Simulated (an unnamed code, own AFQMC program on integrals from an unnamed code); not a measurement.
# Si₂NH₅Cl+ (singlet): AFQMC on the coupled-cluster ladder as a vertical ion, def2-TZVP

Aim: compute Si₂NH₅Cl+ (singlet) with auxiliary-field quantum Monte Carlo on the same integrals as coupled cluster, and set the energies side by side.

The runs use the unnamed code, Gaussian basis, and an in-house AFQMC program on its integrals; all values are calculated; def2-TZVP, frozen cores.

To be run: PBE (unrestricted); CCSD(T) on RHF; CCSD(T) on RHF; r2SCAN (unrestricted); CCSD(T) on RHF; PBE0 (unrestricted); B3LYP (unrestricted); wB97M-V (unrestricted); B2PLYP (unrestricted); Phaseless AFQMC, CISD trial on RHF; UHF.

10 further runs of the same task are left out: 1 that didn't finish, 9 set aside as unsound or not needed.

## Step 1: The system

The geometry is that of the parent species, a PBE0/def2-SVP stationary point (not a proven minimum); the ion is not relaxed.

9 atoms, charge 1, spin multiplicity 1.

Atoms are counted from 1 here; the program's logs count them from 0.

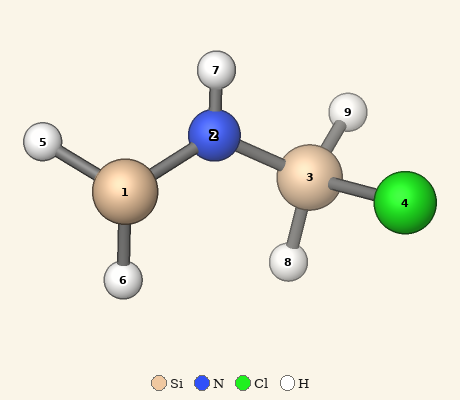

The structure; silicon light orange, nitrogen blue, chlorine green, hydrogen white; atoms are numbered from 1 in the order of the file.

## Step 2: PBE (unrestricted)

in.yaml reads:

```yaml
crystal:
  periodic: [false, false, false]
  atoms:
    - {symbol: Si, position_ang: [0.490867, 1.609125, 0.735352]}
    - {symbol: N, position_ang: [0.416721, 0.308632, -0.437675]}
    - {symbol: Si, position_ang: [-0.338159, -1.239852, -0.284148]}
    - {symbol: Cl, position_ang: [0.883445, -2.651873, 0.628153]}
    - {symbol: H, position_ang: [0.468325, 2.924102, 0.011677]}
    - {symbol: H, position_ang: [-0.711430, 1.464356, 1.616525]}
    - {symbol: H, position_ang: [1.071272, 0.392679, -1.213604]}
    - {symbol: H, position_ang: [-1.545498, -1.087043, 0.566924]}
    - {symbol: H, position_ang: [-0.647044, -1.766228, -1.640305]}
basis:
  gaussian: {orbitals: def2-TZVP}
total_charge: 1
magnetization: {spin_polarized: true, initial_magnetization: 0}
hamiltonian: {xc: {name: PBE}}
output: {orbitals: {seedname: orbitals}}
```

On the command line:

```
> dft run in.yaml --threads 1 --pin off --events-out ev --progress --plain --max-ram 8192MiB --backend cpu
```

Output:

```text
Functional definition: PBE
  name "PBE"
  cite "Perdew, Burke & Ernzerhof, Phys. Rev. Lett. 77, 3865 (1996) doi:10.1103/PhysRevLett.77.3865"
  parent pbe
  parameter kappa = 0.804
  parameter beta = 0.06672455060314922
  exchange = pbe_x(kappa = kappa, mu = beta*pi^2/3)
  correlation = pbe_c(beta = beta)
1135 factors; their error is unknown
mean field evaluation 1: about -29810.4042 eV, gradient 6.8e1 eV
mean field evaluation 2: about -29712.2664 eV, gradient 1.3e2 eV
mean field evaluation 4: about -29827.2544 eV, gradient 1.9e1 eV
mean field evaluation 8: about -29829.1766 eV, gradient 1.7e-1 eV
mean field evaluation 16: about -29829.1615 eV, gradient 3.1e-4 eV
mean field evaluation 32: about -29814.2916 eV, gradient 2.3e1 eV
mean field -29829.16147331 eV, -1096.2014652121 hartree, gradient 1.9e-5 eV, S^2 0.000000; 5 other end points of the search recorded, 0 dependent functions left out
reference -29829.16152023 eV, -1096.2014669365 hartree; 28, 28 occupied and 144, 144 virtual orbitals, 1135 factors
Total energy: -29829.16152023 eV, -1096.2014669365 hartree
```

Wall time 10 s (1 thread of AMD EPYC 7R13 (Zen 3), shared host); peak memory 4.3 GiB.

From the report: ⟨S²⟩ of the determinant 0.000 (pure singlet: 0.00).

## Step 3: CCSD(T) on RHF

in.yaml: that of step 2 with these lines changed.

```diff
@@ -15,4 +15,3 @@
 total_charge: 1
-magnetization: {spin_polarized: true, initial_magnetization: 0}
-hamiltonian: {xc: {name: PBE}}
-output: {orbitals: {seedname: orbitals}}
+magnetization: {spin_polarized: false}
+correlation: {method: ccsd_t, electrons: outside_noble_gas, hamiltonian_folder: ham}
```

On the command line:

```
> dft run in.yaml --threads 1 --pin off --events-out ev --progress --plain --max-ram 24576MiB --backend cuda --devices 0, --max-vram 18GiB
```

Output:

```text
Functional definition: HF
  name "HF"
  cite "Fock, Z. Phys. 61, 126 (1930) doi:10.1007/BF01340294"
  parent pbe
  exchange = exact_x
  correlation = 0
1096 factors; integrals over basis functions are off by at most 1.3e-3 eV
mean field evaluation 1: about -29778.5911 eV, gradient 5.1e1 eV
mean field evaluation 2: about -29778.7855 eV, gradient 5.1e1 eV
mean field evaluation 4: about -29784.5865 eV, gradient 4.8e0 eV
mean field evaluation 8: about -29784.6787 eV, gradient 3.0e-1 eV
mean field evaluation 16: about -29784.6796 eV, gradient 2.3e-6 eV
mean field -29784.67958863 eV, -1094.5667861013 hartree, gradient 2.3e-6 eV, S^2 0.000000; 0 other end points of the search recorded, 0 dependent functions left out
16 core orbitals not correlated: weight in the atoms' cores, before any rotation towards them, 1.000 or more for the frozen orbitals, at most 0.000 for the correlated occupied ones
reference -29784.67958863 eV, -1094.5667861013 hartree; 12, 12 occupied and 144, 144 virtual orbitals, 1096 factors
second order -16.47412716 eV of doubles, -0.00000000 eV of singles
cycle   1  -17.30204730 eV  change   -8.3e-1 eV  update   1.1e-1
cycle   2  -17.79858216 eV  change   -5.0e-1 eV  update   3.7e-2
cycle   3  -17.94863086 eV  change   -1.5e-1 eV  update   2.7e-2
cycle   4  -17.93913856 eV  change    9.5e-3 eV  update   1.1e-2
cycle   5  -17.93524713 eV  change    3.9e-3 eV  update   6.8e-3
cycle   6  -17.93734539 eV  change   -2.1e-3 eV  update   2.7e-3
cycle   7  -17.93804972 eV  change   -7.0e-4 eV  update   1.4e-3
cycle   8  -17.93792558 eV  change    1.2e-4 eV  update   4.9e-4
cycle   9  -17.93806478 eV  change   -1.4e-4 eV  update   2.1e-4
cycle  10  -17.93818446 eV  change   -1.2e-4 eV  update   1.1e-4
cycle  11  -17.93808102 eV  change    1.0e-4 eV  update   5.2e-5
cycle  12  -17.93809209 eV  change   -1.1e-5 eV  update   2.3e-5
perturbative correction -0.76215299 eV, -0.0280086058 hartree
Total energy: -29803.37983371 eV, -1095.2540074326 hartree
```

Run time: 11 s. Hardware: 1 × NVIDIA H100 80GB HBM3 with 1 thread of AMD EPYC 7R13 (Zen 3), shared host; peak host memory 4.3 GiB.

From the report: correlation -18.7002 eV; T1 0.019; largest double amplitude 0.04.

This run also writes the integrals to the folder ham.

## Step 4: CCSD(T) on RHF

in.yaml: that of step 3 with these lines changed.

```diff
@@ -13,5 +13,5 @@
 basis:
-  gaussian: {orbitals: def2-TZVP}
+  gaussian: {orbitals: def2-TZVPP}
 total_charge: 1
 magnetization: {spin_polarized: false}
-correlation: {method: ccsd_t, electrons: outside_noble_gas, hamiltonian_folder: ham}
+correlation: {method: ccsd_t, electrons: outside_noble_gas}
```

Same command.

Output:

```text
Functional definition: HF
  name "HF"
  cite "Fock, Z. Phys. 61, 126 (1930) doi:10.1007/BF01340294"
  parent pbe
  exchange = exact_x
  correlation = 0
1309 factors; integrals over basis functions are off by at most 1.0e-3 eV
mean field evaluation 1: about -29778.5510 eV, gradient 5.1e1 eV
mean field evaluation 2: about -29778.7982 eV, gradient 5.1e1 eV
mean field evaluation 4: about -29784.6355 eV, gradient 4.9e0 eV
mean field evaluation 8: about -29784.7349 eV, gradient 3.1e-1 eV
mean field evaluation 16: about -29784.7359 eV, gradient 2.5e-6 eV
mean field -29784.73591761 eV, -1094.5688561530 hartree, gradient 2.5e-6 eV, S^2 0.000000; 0 other end points of the search recorded, 0 dependent functions left out
16 core orbitals not correlated: weight in the atoms' cores, before any rotation towards them, 1.000 or more for the frozen orbitals, at most 0.000 for the correlated occupied ones
reference -29784.73591761 eV, -1094.5688561530 hartree; 12, 12 occupied and 199, 199 virtual orbitals, 1309 factors
second order -16.99795108 eV of doubles, -0.00000000 eV of singles
cycle   1  -17.75461310 eV  change   -7.6e-1 eV  update   1.1e-1
cycle   2  -18.24437014 eV  change   -4.9e-1 eV  update   3.7e-2
cycle   3  -18.39797083 eV  change   -1.5e-1 eV  update   2.7e-2
cycle   4  -18.38787937 eV  change    1.0e-2 eV  update   1.1e-2
cycle   5  -18.38359442 eV  change    4.3e-3 eV  update   6.9e-3
cycle   6  -18.38597306 eV  change   -2.4e-3 eV  update   2.8e-3
cycle   7  -18.38675159 eV  change   -7.8e-4 eV  update   1.4e-3
cycle   8  -18.38655189 eV  change    2.0e-4 eV  update   4.9e-4
cycle   9  -18.38666908 eV  change   -1.2e-4 eV  update   2.1e-4
cycle  10  -18.38681170 eV  change   -1.4e-4 eV  update   1.1e-4
cycle  11  -18.38669799 eV  change    1.1e-4 eV  update   5.3e-5
cycle  12  -18.38670790 eV  change   -9.9e-6 eV  update   2.4e-5
perturbative correction -0.78386110 eV, -0.0288063642 hartree
Total energy: -29803.90648661 eV, -1095.2733615697 hartree
```

Run time: 9.5 s. Hardware: 1 × NVIDIA H100 80GB HBM3 with 1 thread of AMD EPYC 7R13 (Zen 3), shared host; peak host memory 4.3 GiB.

From the report: correlation -19.1706 eV; T1 0.019; largest double amplitude 0.04.

## Step 5: r2SCAN (unrestricted)

in.yaml: that of step 4 with these lines changed.

```diff
@@ -13,5 +13,5 @@
 basis:
-  gaussian: {orbitals: def2-TZVPP}
+  gaussian: {orbitals: def2-TZVP}
 total_charge: 1
-magnetization: {spin_polarized: false}
-correlation: {method: ccsd_t, electrons: outside_noble_gas}
+magnetization: {spin_polarized: true, initial_magnetization: 0}
+hamiltonian: {xc: {name: r2SCAN}}
```

On the command line:

```
> dft run in.yaml --threads 1 --pin off --events-out ev --progress --plain --max-ram 8192MiB --backend cpu
```

Output:

```text
Functional definition: r2SCAN
  name "r2SCAN"
  cite "Furness, Kaplan, Ning, Perdew & Sun, J. Phys. Chem. Lett. 11, 8208 (2020) doi:10.1021/acs.jpclett.0c02405"
  cite "Furness, Kaplan, Ning, Perdew & Sun, J. Phys. Chem. Lett. 11, 9248 (2020) doi:10.1021/acs.jpclett.0c03077"
  parent r2scan
  parameter k0 = 0.174
  parameter k1 = 0.065
  parameter a1 = 4.9479
  exchange = r2scan_x(k0 = k0, k1 = k1, a1 = a1)
  correlation = r2scan_c
1135 factors; their error is unknown
mean field evaluation 1: about -29825.5676 eV, gradient 6.2e1 eV
mean field evaluation 2: about -29753.1137 eV, gradient 1.1e2 eV
mean field evaluation 4: about -29840.4720 eV, gradient 1.2e1 eV
mean field evaluation 8: about -29841.2291 eV, gradient 7.6e-2 eV
mean field evaluation 16: about -29841.2108 eV, gradient 8.6e-5 eV
mean field evaluation 32: about -29828.0224 eV, gradient 2.0e1 eV
mean field -29841.21075541 eV, -1096.6442681623 hartree, gradient 5.2e-6 eV, S^2 0.000000; 5 other end points of the search recorded, 0 dependent functions left out
reference -29841.21077143 eV, -1096.6442687511 hartree; 28, 28 occupied and 144, 144 virtual orbitals, 1135 factors
Total energy: -29841.21077143 eV, -1096.6442687511 hartree
```

Wall time 21 s (1 thread of AMD EPYC 7R13 (Zen 3), shared host); peak memory 4.3 GiB.

From the report: ⟨S²⟩ of the determinant 0.000 (pure singlet: 0.00).

## Step 6: CCSD(T) on RHF

in.yaml: that of step 5 with these lines changed.

```diff
@@ -13,5 +13,5 @@
 basis:
-  gaussian: {orbitals: def2-TZVP}
+  gaussian: {orbitals: "def2-QZVPP.json"}
 total_charge: 1
-magnetization: {spin_polarized: true, initial_magnetization: 0}
-hamiltonian: {xc: {name: r2SCAN}}
+magnetization: {spin_polarized: false}
+correlation: {method: ccsd_t, electrons: outside_noble_gas}
```

On the command line:

```
> dft run in.yaml --threads 1 --pin off --events-out ev --progress --plain --max-ram 24576MiB --backend cuda --devices 0, --max-vram 18GiB
```

Output:

```text
Functional definition: HF
  name "HF"
  cite "Fock, Z. Phys. 61, 126 (1930) doi:10.1007/BF01340294"
  parent pbe
  exchange = exact_x
  correlation = 0
2447 factors; integrals over basis functions are off by at most 9.1e-4 eV
mean field evaluation 1: about -29779.2131 eV, gradient 5.3e1 eV
mean field evaluation 2: about -29779.3622 eV, gradient 5.3e1 eV
mean field evaluation 4: about -29785.5602 eV, gradient 5.1e0 eV
mean field evaluation 8: about -29785.6568 eV, gradient 3.2e-1 eV
mean field evaluation 16: about -29785.6578 eV, gradient 1.3e-6 eV
mean field evaluation 32: about -29773.8507 eV, gradient 1.8e0 eV
mean field -29785.65784638 eV, -1094.6027364105 hartree, gradient 1.3e-6 eV, S^2 0.000000; 0 other end points of the search recorded, 0 dependent functions left out
16 core orbitals not correlated: weight in the atoms' cores, before any rotation towards them, 1.000 or more for the frozen orbitals, at most 0.000 for the correlated occupied ones
reference -29785.65784638 eV, -1094.6027364105 hartree; 12, 12 occupied and 389, 389 virtual orbitals, 2447 factors
second order -18.38638822 eV of doubles, -0.00000000 eV of singles
cycle   1  -18.95245470 eV  change   -5.7e-1 eV  update   1.1e-1
cycle   2  -19.44951501 eV  change   -5.0e-1 eV  update   3.7e-2
cycle   3  -19.60564785 eV  change   -1.6e-1 eV  update   2.6e-2
cycle   4  -19.59294045 eV  change    1.3e-2 eV  update   9.9e-3
cycle   5  -19.58783864 eV  change    5.1e-3 eV  update   6.7e-3
cycle   6  -19.59050486 eV  change   -2.7e-3 eV  update   2.7e-3
cycle   7  -19.59142538 eV  change   -9.2e-4 eV  update   1.3e-3
cycle   8  -19.59113419 eV  change    2.9e-4 eV  update   4.9e-4
cycle   9  -19.59122933 eV  change   -9.5e-5 eV  update   2.0e-4
cycle  10  -19.59142215 eV  change   -1.9e-4 eV  update   1.0e-4
cycle  11  -19.59128749 eV  change    1.3e-4 eV  update   5.2e-5
cycle  12  -19.59129323 eV  change   -5.7e-6 eV  update   2.3e-5
perturbative correction -0.88738746 eV, -0.0326108878 hartree
Total energy: -29806.13652708 eV, -1095.3553140451 hartree
```

Wall time 20 s (1 × NVIDIA H100 80GB HBM3 with 1 thread of AMD EPYC 7R13 (Zen 3), shared host); peak host memory 4.3 GiB.

From the report: correlation -20.4787 eV; T1 0.018; largest double amplitude 0.04.

(Part 1 of 2 ends here.)
